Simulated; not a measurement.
# Angle-resolved view of bilayer Lu2CCl2, part 2 of 3

Aim: the bands that angle-resolved photoemission would see on bilayer Lu2CCl2, and the vacuum level.

DFT, PBEsol, plane-wave PAW, default files, scalar-relativistic (the session's first sound run).

So far, gap on the k-mesh (eV): step 3 (relaxation) 0.858.

### 4. Layer-resolved bands, DOS and potential

This is the main run. States are solved along the surface zone's path and weighed by where they lie along the normal, since photoemission sees the top layers.

Contents of input.yaml:

```yaml
crystal:
  lattice:
    - [3.5868221292, -3.0e-10, 0.0]
    - [-1.7934110644, 3.1062790829, 0.0]
    - [0.0, 0.0, 30.1680408397]
  atoms:
    - { symbol: Cl, position: [0.6666666667, 0.3333333333, 0.7423063542] }
    - { symbol: Lu, position: [0.3333333333, 0.6666666667, 0.6861254923] }
    - { symbol: C, position: [1.0, 1.0, 0.6439349426] }
    - { symbol: Lu, position: [0.6666666667, 0.3333333333, 0.6017583338] }
    - { symbol: Cl, position: [0.3333333333, 0.6666666667, 0.5459992987] }
    - { symbol: Cl, position: [0.0, 0.0, 0.4540007013] }
    - { symbol: Lu, position: [0.6666666667, 0.3333333333, 0.3982416662] }
    - { symbol: C, position: [0.3333333333, 0.6666666667, 0.3560650574] }
    - { symbol: Lu, position: [0.0, 0.0, 0.3138745077] }
    - { symbol: Cl, position: [0.6666666667, 0.3333333333, 0.2576936458] }
kpoints:
  mp_grid: { grid: [12, 12, 1] }
scf:
  occupations: { method: fermi_dirac, width: 0.02 }
  n_extra_bands: 12
hamiltonian:
  xc: pbesol
  pseudopotentials: { kind: paw }
output:
  forces: true
  write_potential: true
  volumetric_format: []
  dos:
    projected: true
    de: 0.05
    e_range: [-30, 12]
    method: { smearing: { sigma: 0.12, scheme: gaussian } }
  eigenstates:
    kpoints:
      - [0.33333333, 0.33333333, 0.0]
      - [0.31666667, 0.31666667, 0.0]
      - [0.3, 0.3, 0.0]
      - [0.28333333, 0.28333333, 0.0]
      - [0.26666667, 0.26666667, 0.0]
      - [0.25, 0.25, 0.0]
      # [... 40 more points ...]
      - [0.36666667, 0.26666667, 0.0]
      - [0.35, 0.3, 0.0]
    e_range: [-8.0, 6.0]
    unfold:
      supercell_matrix: [[1, 0, 0], [0, 1, 0], [0, 0, 1]]
      layers:
        axis: 3
        edges: [0.125103, 0.33497, 0.422723, 0.577277, 0.665029, 0.874896]
```

Started as:

```sh
$ dft run input.yaml --threads 4 --pin off --max-ram 14336MiB --backend cpu --events-out ev --progress --plain --runs-dir out
```

Numbers of over 12 decimals in the logs are rounded to 6 here.

Log:

```text
Lu: projections on atomic orbitals take those of the free atom [Kr 4d10] 4f14 5s2 5p6 5d1 6s2, of charge +0.00 (hamiltonian.pseudopotentials.projection_atoms); the dataset's partial waves leave at most 5.1e-5 of an orbital's norm unspanned inside its sphere
[...]
Crystal: 10 atoms, lattice volume = 336.122 Å³
Basis set: ecut = 420 eV, 6467 PW (Γ), exchange–correlation on 48×48×432 points (8 copies of the dense FFT grid, shifted against one another)
Bands: 80, of which v1, the nominal top of the filled ones, is band 68 counted from 1 (67 counted from 0)
Symmetry: 12 space group operations
[...]
k-points: 19 of 144
[...]
SCF iter   1: F=—  HF=-63198.274635 eV  |F-HF|=—  |Δ(HF+E_count)|=         —  Δρ=4.75e-3  dr2=1.27e-1  ethr=1.77e-3  ⟨swp⟩=9.0  Hψ=7814  notcnv=0  defer=7
[...]
SCF iter   9: F=-63198.240503 eV  HF=-63198.240503 eV  |F-HF|=4.95e-8  |Δ(HF+E_count)|=   6.52e-8  Δρ=3.27e-6  dr2=3.00e-8  ethr=7.35e-11  ⟨swp⟩=23.8  Hψ=21762  notcnv=0
SCF 1 converged in 9 iterations: F = -63198.240503 eV  dr2 = 3.00e-8
[...]
SCF converged after 9 iterations
Free energy (F): -63198.240503 eV
[...]
Internal energy: -63198.240503 eV  (E = F + TS)
E sigma→0 (E₀):  -63198.240503 eV
Fermi energy:    4.038847 eV
[...]
--- Forces (eV/Å), atoms counted from 1 ---
  atom   1  Cl    -0.00000000    -0.00000000     0.05387526
  atom   2  Lu     0.00000000    -0.00000000     0.09231097
  atom   3  C      0.00000000    -0.00000000     0.00726612
  atom   4  Lu    -0.00000000     0.00000000     0.00311472
  atom   5  Cl     0.00000000     0.00000000     0.01267064
  atom   6  Cl    -0.00000000    -0.00000000    -0.01267064
  atom   7  Lu     0.00000000     0.00000000    -0.00311472
  atom   8  C     -0.00000000     0.00000000    -0.00726612
  atom   9  Lu    -0.00000000     0.00000000    -0.09231097
  atom  10  Cl     0.00000000     0.00000000    -0.05387526
  max |Σ_I F_I| component: 1.39e-17 eV/Å
--- Band table (eV; the first three rows and the last of 19) ---
  k-point 0: bands = [... 64 lower, 3.5882, 3.5882, 3.6102, 3.6102, 6.7666, 6.7666, 6.7797, 6.7797, ... 8 higher]
  k-point 1: bands = [... 64 lower, 3.3593, 3.3922, 3.5457, 3.5687, 6.4753, 6.4911, 6.9238, 6.9356, ... 8 higher]
  k-point 2: bands = [... 64 lower, 2.9006, 3.0036, 3.4695, 3.4897, 5.9286, 5.9454, 7.3579, 7.3637, ... 8 higher]
  k-point 18: bands = [... 64 lower, 2.1784, 2.2050, 3.2073, 3.2073, 7.2435, 7.2435, 7.5228, 7.5628, ... 8 higher]
```

The job ended after 38 s (4 threads of Arm Neoverse V1, shared host; peak memory 1.4 GiB; 2.5 min of CPU time).

Numbers from this step:

```
free energy                                                         : -63198.2405 eV
Fermi energy                                                        : 4.039 eV
gap on the k-mesh                                                   : 0.8666 eV
zero of energy                                                      : valence-band maximum
share of occupied states in no projected shell                      : 0.0021 of the occupied states in the window
ionisation potential, upper face                                    : 5.659 eV
upper vacuum level less the lowest empty level (Kohn–Sham affinity) : 4.793 eV
ionisation potential, lower face                                    : 5.659 eV
```

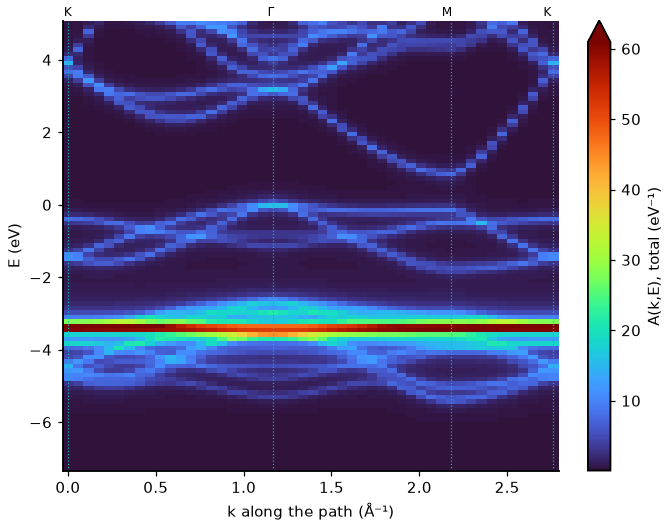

A(k,E), total over k along the path and E. Zero: valence-band maximum.

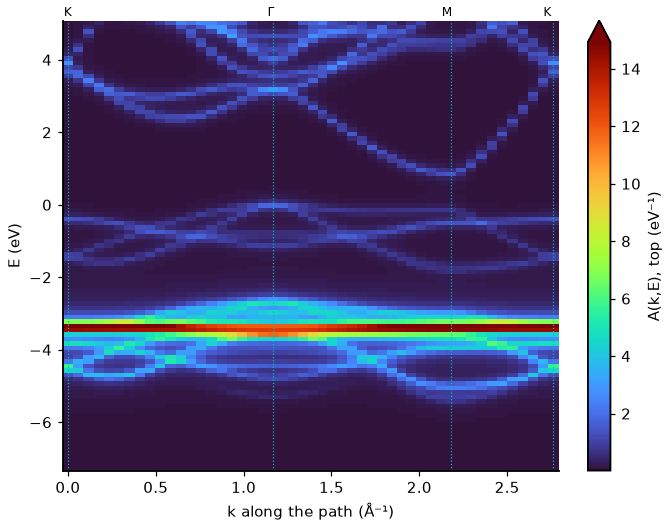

A(k,E), top over k along the path and E. Zero: valence-band maximum.

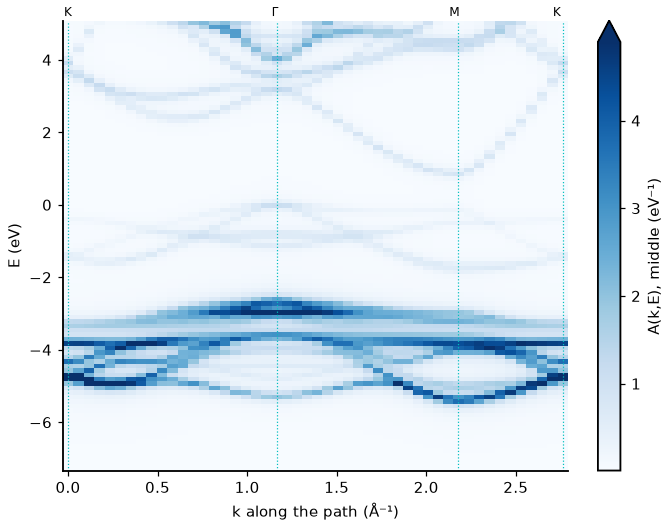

A(k,E), middle over k along the path and E. Zero: valence-band maximum.

Peaks of A(k,E) at the labelled points: for each region the eleven nearest the zero at most, each over 6 % of that point's highest, and the highest may be left out; weight and spread sum the levels within three half widths or 0.3 eV, so near peaks share levels. Peaks of the spectral function, the first 40 of 81 rows:

```
point  weight on  E (eV)  A (1/eV)  weight near the peak  rms spread of levels (eV)
    K      total   -4.75     13.25                     5                      0.112
    K      total   -4.51     14.05                     8                      0.163
    K      total   -4.45     14.19                     6                      0.128
    K      total   -3.81      18.8                     4                      0.023
    K      total   -3.39     92.28                    28                       0.05
    K      total   -1.43     15.46                     4                      0.018
    K      total   -0.41     8.082                     2                          0
    K      total    3.63     8.963                     3                      0.132
    K      total    3.95     15.75                     4                      0.017
    K        top   -4.51     5.852                 1.951                      0.051
    K        top   -3.83     4.827                 0.994                      0.003
    K        top   -3.39     22.79                 6.892                      0.048
    K        top   -1.43     1.414                 0.358                      0.019
    K        top    3.63     1.847                 0.615                       0.13
    K        top    3.95      2.87                 0.727                      0.018
    K     middle   -4.75     10.07                 2.661                       0.02
    K     middle   -4.31     3.735                 0.826                       0.01
    K     middle   -3.79     5.154                  1.25                      0.001
    K     middle   -3.27     1.899                 0.585                      0.063
    K     middle   -1.43     0.669                 0.175                      0.022
    K     middle    3.63      1.25                 0.379                      0.117
    K     middle    3.95     1.259                 0.311                      0.018
    Γ      total   -3.99     7.106                     1                          0
    Γ      total   -3.59     44.81                    26                      0.107
    Γ      total   -3.41     58.86                    26                      0.107
    Γ      total   -2.97     21.61                     8                      0.137
    Γ      total   -2.69     17.56                     7                       0.13
    Γ      total   -1.15     4.482                     1                          0
    Γ      total   -0.81     4.522                     1                          0
    Γ      total   -0.01     15.79                     4                      0.011
    Γ      total    3.17     16.18                     4                      0.007
    Γ      total    3.57     8.559                     2                      0.016
    Γ      total    4.03     8.354                     3                      0.138
    Γ        top   -3.99     1.448                 0.174                          0
    Γ        top   -3.57     11.65                 6.393                      0.102
    Γ        top   -3.39     14.56                 6.623                       0.12
    Γ        top   -2.95     4.506                  2.39                      0.161
    Γ        top   -2.69     5.047                  1.87                      0.124
    Γ        top   -1.15     0.931                 0.209                          0
    Γ        top   -0.01     1.842                 0.462                      0.011
```

The DOS has structure finer than the step of the table below, so its rows give means over 2.5 eV, whole bins alone (the curve runs from -27.5 to 4.75 eV). Peaks (eV: height): total -25.35: 54.3, -15.25: 19.7, -3.35: 164; Lu 4f -3.35: 158; Cl 3p -4.95: 8.82, -3.85: 15.8, -3.05: 9.39; Lu 5d -0.45: 3.62, 2.25: 3.01, 3.25: 3.31, 3.75: 3.15; C 2p -3.45: 0.833, -1.55: 2.99, -0.45: 6.38.

* holds the states left over by the projection beside any projected weight of its own. Table of DOS by E, zero at the valence-band maximum; means over each step; 7 of 10 lines; values in states/eV/cell:

```csv
E (eV),total,Lu 4f,Cl 3p,Lu 5d,C 2p,C 2s,Lu 6s
-25.0,9.60,2.5e-4,0.0387,0.0664,0.0658,0.0199,0.0252
-22.5,0,0,0,0,0,0,0
-20.0,0,0,0,0,0,0,0
-17.5,0,0,0,0,0,0,0
-15.0,3.20,0.00259,0.00761,0.243,0.00187,5.8e-4,0.125
-12.5,0,0,0,0,0,0,0
-10.0,0.0625,4.2e-4,0.00159,0.00457,1.6e-4,0.0325,0.0195
-7.5,1.54,0.0137,0.0177,0.389,0.00592,0.873,0.182
-5.0,7.37,1.15,5.04,0.678,0.120,0.0409,0.213
-2.5,25.7,21.1,3.11,0.658,0.636,0.0390,0.0705
0.0,3.90,0.0914,0.319,1.35,1.97,0.00238,0.0583
2.5,2.18,0.00749,0.157,1.80,0.122,8.5e-4,0.0161
```

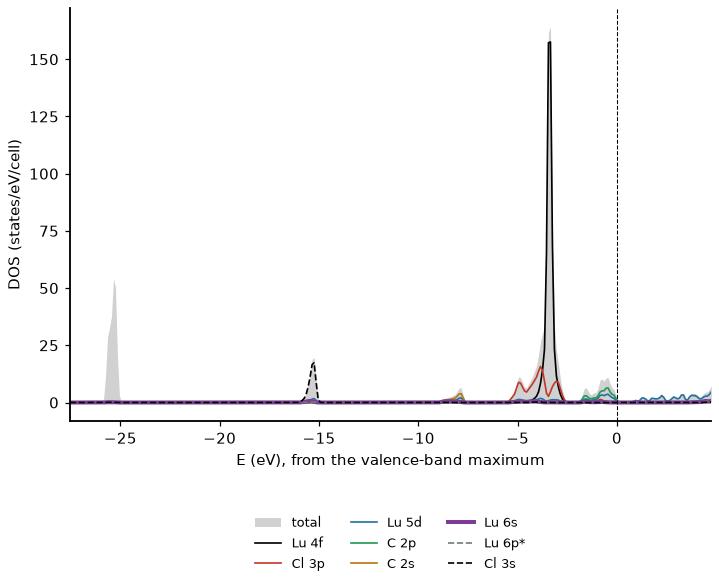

DOS, plotted against E.

Simulated valence spectra by photon energy, shown to 13 eV, since a deeper line would dwarf them at some energies; the 100 % can be that line's tail at the edge; this run's widths, added to any smearing of the DOS itself: Gaussian 0.15 eV, Lorentzian 0.05 eV. Table of intensity by binding energy, zero at the valence-band maximum; values in % of the maximum within 13 eV:

| binding energy (eV) | 21.2 eV | 100 eV | 1486.7 eV | 5414.7 eV | 8047.8 eV |
| --- | --- | --- | --- | --- | --- |
| 0 | 11.1 | 0.564 | 0.175 | 0.529 | 0.785 |
| 2 | 2.34 | 0.333 | 0.213 | 0.270 | 0.321 |
| 4 | 91.1 | 12.4 | 4.85 | 6.08 | 7.19 |
| 6 | 0.480 | 0.0906 | 0.0576 | 0.0699 | 0.0823 |
| 8 | 10.2 | 1.88 | 0.384 | 1.55 | 2.62 |
| 10 | 0.0571 | 0.0159 | 0.00963 | 0.0182 | 0.0284 |
| 12 | - | 0.0107 | 0.00651 | 0.0177 | 0.0312 |

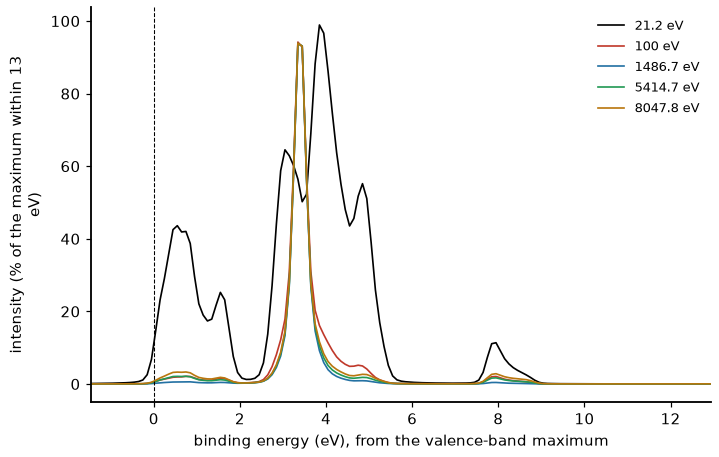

Intensity against binding energy.

Maxima picked by a test of local sharpness, so broad peaks and shoulders can be missing; peaks within 0.45 eV of a curve's cut are left out. Valence peaks, by row:

```csv
photon energy (eV),binding energy (eV),height (% of the maximum within 13 eV),main shell,its share (%)
21.2,7.921,11.75,Lu 5d,58.18
21.2,4.871,55.27,Cl 3p,89.7
21.2,3.871,100,Cl 3p,91.4
21.2,3.071,64.72,Cl 3p,87.2
21.2,1.571,25.64,C 2p,49.27
21.2,0.7714,42.03,C 2p,53.72
21.2,0.5214,44.07,C 2p,63.18
100,25.32,7.685,Lu 5p,96.97
100,15.27,10.58,Cl 3s,98.12
100,4.771,5.211,Cl 3p,88.22
100,3.371,100,Lu 4f,96.88
1487,25.32,15.21,Lu 5p,99.64
1487,3.371,100,Lu 4f,99.65
5415,25.32,193,Lu 5p,99.85
5415,15.32,21.65,Cl 3s,95.41
5415,3.371,100,Lu 4f,99.01
8048,25.32,435.9,Lu 5p,99.88
8048,15.32,42.18,Cl 3s,95.76
8048,3.371,100,Lu 4f,98.49
```

The planar mean, electrostatic potential oscillates, so the rows of the table below give means over windows of 2 Å about each position, cut where the curve ends. Its maxima inside the range that stand out by 2 % of the span (Å: eV): 8.5: -3.04, 10.3: -4.57, 11.2: -4.62, 13.0: -3.23, 15.1: 4.90, 17.2: -3.23, 19.0: -4.62, 19.8: -4.57, 21.6: -3.04. Its minima: 7.8: -6.22, 9.5: -14.3, 10.8: -5.53, 12.0: -14.3, 13.5: -6.27, 16.6: -6.27, 18.2: -14.3, 19.4: -5.53, 20.7: -14.3, 22.3: -6.22.

From the valence-band maximum. The planar mean, electrostatic potential by z; means over each step:

| z (Å) | planar mean, electrostatic potential (eV) |
| --- | --- |
| 0 | 5.66 |
| 2 | 5.66 |
| 4 | 5.66 |
| 6 | 5.21 |
| 8 | -4.14 |
| 10 | -8.70 |
| 12 | -8.79 |
| 14 | -1.71 |
| 16 | -0.991 |
| 18 | -8.71 |
| 20 | -8.20 |
| 22 | -5.15 |
| 24 | 4.85 |
| 26 | 5.66 |
| 28 | 5.66 |
| 30 | 5.66 |

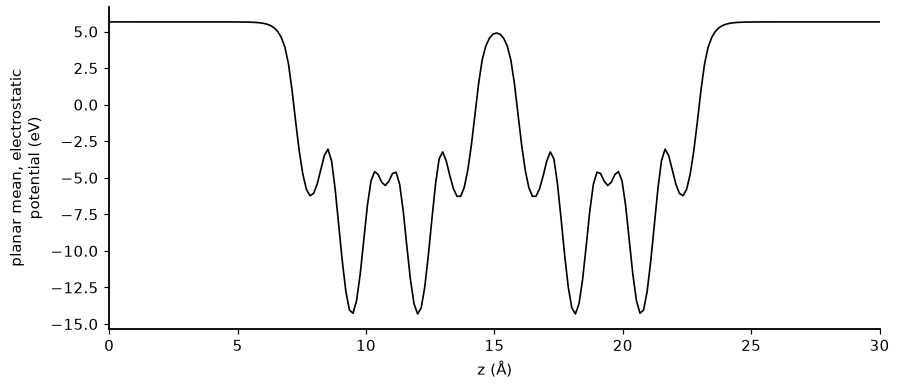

Planar mean, electrostatic potential against z.

The intensity has structure finer than the step of the table below, so its rows give means over 2 eV, whole bins alone (the curve runs from -27.5 to 1.45 eV). Peaks (eV: height): Cl K-beta -3.9: 99.8; Cl K-beta, E along x -3.7: 88.0; Cl K-beta, E along y -3.7: 88.0; Cl K-beta, E along z -4.0: 130; Cl L2,3 -15.3: 98.6.

Shapes are the site's partial DOS without matrix elements, which overweights lines from ligand s bands. Table of intensity by emission energy less the core level's binding energy, zero at the valence-band maximum; means over each step; 7 of 9 lines; values in % of the unpolarised maximum:

```
emission energy less the core level's binding energy (eV)  Cl K-beta  Cl K-beta, E along x  Cl K-beta, E along y  Cl K-beta, E along z  Cl L2,3      C K  C K, E along x
                                                      -26      0.480                 0.448                 0.448                 0.544    0.206     1.50            1.61
                                                      -24      0.177                 0.178                 0.178                 0.177   0.0199   0.0728          0.0694
                                                      -22     0.0936                0.0929                0.0929                0.0950   0.0201  0.00828         0.00848
                                                      -20      0.109                 0.108                 0.108                 0.110   0.0414  0.00676         0.00682
                                                      -18      0.142                 0.140                 0.140                 0.144    0.145  0.00753         0.00747
                                                      -16      0.267                 0.242                 0.242                 0.315     27.3   0.0503          0.0304
                                                      -14      0.292                 0.282                 0.282                 0.312     2.54   0.0147          0.0142
                                                      -12      0.425                 0.423                 0.423                 0.428   0.0837   0.0166          0.0167
                                                      -10      0.798                 0.781                 0.781                 0.831   0.0389   0.0280          0.0296
                                                       -8       2.08                  2.06                  2.06                  2.14    0.161    0.186           0.256
                                                       -6       16.5                  17.7                  17.7                  14.1   0.0453    0.542           0.457
                                                       -4       79.8                  77.0                  77.0                  85.4    0.721     5.31            5.13
                                                       -2       22.1                  24.4                  24.4                  17.4   0.0719     18.7            24.8
                                                        0       5.22                  4.44                  4.44                  6.77    0.105     40.5            34.2
```

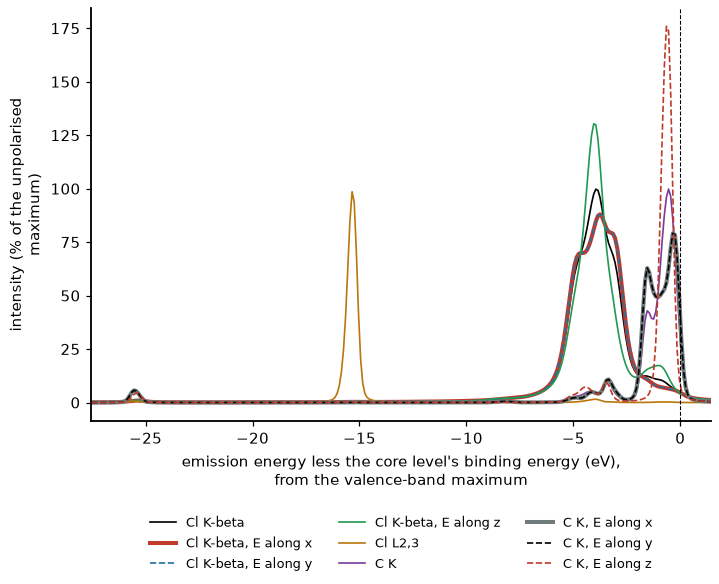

Intensity against emission energy less the core level's binding energy.

Shapes are the site's partial DOS without matrix elements, which overweights lines from ligand s bands. Emission peaks, by row:

```csv
line,energy (eV),height (%)
Cl K-beta,-3.921,100
"Cl K-beta, E along x",-3.771,88.11
"Cl K-beta, E along y",-3.771,88.11
"Cl K-beta, E along z",-4.021,131
"Cl K-beta, E along z",-1.021,17.36
"Cl L2,3",-15.32,100
C K,-25.47,5.194
C K,-4.221,5.238
C K,-3.421,10.31
C K,-1.521,43.21
C K,-0.5214,100
"C K, E along x",-25.52,5.772
"C K, E along x",-4.121,4.954
"C K, E along x",-3.371,10.96
"C K, E along x",-1.521,63.23
"C K, E along x",-0.3214,80.12
"C K, E along y",-25.52,5.772
"C K, E along y",-4.121,4.954
"C K, E along y",-3.371,10.96
"C K, E along y",-1.521,63.23
"C K, E along y",-0.3214,80.12
"C K, E along z",-3.471,9.54
"C K, E along z",-0.6214,178.4
```

The spectra weight each projected shell by its atomic cross section (Dirac–Hartree–Slater) and angular factor, for linear light with the analyser at 0° from the polarisation. Broadening, on top of any smearing of the DOS itself: a Gaussian of 0.15 eV and a Lorentzian of 0.05 eV plus 0 times the binding energy (full widths), Fermi edge at 20 K. Each atom is damped by exp[−depth/(λ cos θ)], θ = 60° from the normal, λ from the universal curve. Curves are cut 10 eV under the photon energy, above any shell that the free atom's threshold puts out of reach, or at the lower edge of the window: 11.2 eV at 21.2 eV, 27.6 eV at 100 eV, 27.6 eV at 1486.7 eV, 27.6 eV at 5414.7 eV and 27.6 eV at 8047.8 eV. A star in tables and legends marks shells that hold the states left over by the projection (0.2 % of the filled ones), a stand-in for orbitals that the files don't project on. Dipole terms alone, which is rough above 3 keV; no background, satellites or final-state effects.

How the area divides among the shells (%):

```csv
shell,21.2 eV,100 eV,1486.7 eV,5414.7 eV,8047.8 eV
Cl 3s,0.0,7.4,3.0,6.4,6.7
Cl 3p,66.0,19.5,2.0,1.0,0.6
Lu 5p,0.0,5.7,14.4,62.4,75.3
Lu 5d,13.7,1.3,1.5,2.7,2.3
Lu 4f,3.4,61.9,78.7,26.6,14.1
C 2s,1.5,2.1,0.3,0.3,0.2
C 2p,15.3,2.0,0.0,0.0,0.0
```

Cross sections used, in Mb an electron:

```
shell  21.2 eV  100 eV  1486.7 eV  5414.7 eV  8047.8 eV
Cl 3s        -    0.13     0.0012     5.8e-5     2.0e-5
Cl 3p      2.7    0.15     3.8e-4     5.6e-6     1.4e-6
Lu 5p        -   0.084     0.0022     1.9e-4     8.0e-5
Lu 5d      3.4   0.032     7.5e-4     3.0e-5     8.9e-6
Lu 4f    0.092    0.48     0.0063     5.2e-5     9.9e-6
 C 2s     0.58    0.18     3.1e-4     6.8e-6     2.0e-6
 C 2p      2.7   0.079     9.8e-6     5.9e-8     1.2e-8
```

Regions along c: top from 20.1 to 26.4 Å, middle from 12.8 to 17.4 Å.

States with weight above 0.08 nearest the zero at K of the zone, within the window kept, -5.4 to 5.0 eV (levels that the program groups as degenerate share a row):

```csv
E (eV),"weight, total","weight, top","weight, middle"
-3.36,2.00,0.83,0.00
-3.36,2.00,0.83,0.01
-3.36,1.00,0.01,0.04
-3.27,1.00,0.47,0.00
-3.27,1.00,0.47,0.01
-3.27,2.00,0.04,0.35
-1.46,1.00,0.10,0.06
-1.43,2.00,0.15,0.05
-1.41,1.00,0.10,0.07
-0.40,2.00,0.33,0.05
```

States with weight above 0.08 nearest the zero at Γ of the zone, within the window kept, -5.4 to 5.0 eV (levels that the program groups as degenerate share a row):

```
E (eV)  weight, total  weight, top  weight, middle
 -3.10           1.00         0.23            0.07
 -3.01           2.00         0.29            0.84
 -2.95           2.00         0.43            0.69
 -2.91           1.00         0.25            0.17
 -2.70           2.00         0.67            0.41
 -2.66           2.00         0.53            0.64
 -1.15           1.00         0.21            0.13
 -0.81           1.00         0.18            0.22
 -0.02           2.00         0.23            0.14
  0.00           2.00         0.23            0.15
```

The largest force component on a free atom is 0.092 eV/Å. The relaxation held a dispersion term that this run leaves out, so the two needn't agree; the term doesn't enter the levels.

[end of part 2 of 3]

[Logs are printed without paths, hosts, clocks, repeated set-up lines and the standing remarks that a program may print on its own settings, such as how far it seeks lower states.]

[Hosts, paths, dates, database ids (printed as entryN), source tags and the programs' standing remarks are cut or masked in the printed files.]

[Maps of the electrostatic potential energy from the program leave out the sawtooth potential of an applied field or a dipole correction, so their vacuum need not be flat; work functions include it.]
